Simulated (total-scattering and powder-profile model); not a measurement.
# Lines and peaks in the powder pattern of NaNiO₂

NaNiO₂ in the monoclinic space group C2/m, a = 5.330 Å, b = 2.860 Å, c = 5.590 Å and β = 110.5°. The scan is simulated, not measured: kinematic lines for Cu Kα₁ radiation, an instrument's peak width, crystallites of 200 nm and a microstrain of 0.02 %, a background and counting noise; each point is the mean of five steps.

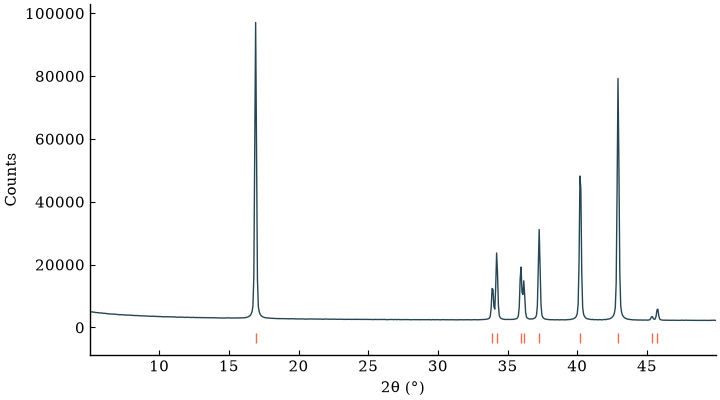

The ticks mark the lines that reach 0.4 % of the strongest; all nine that reach 3 % of the strongest form maxima of their own. The highest peak, at 16.92°, is (001) with d = 5.236 Å.
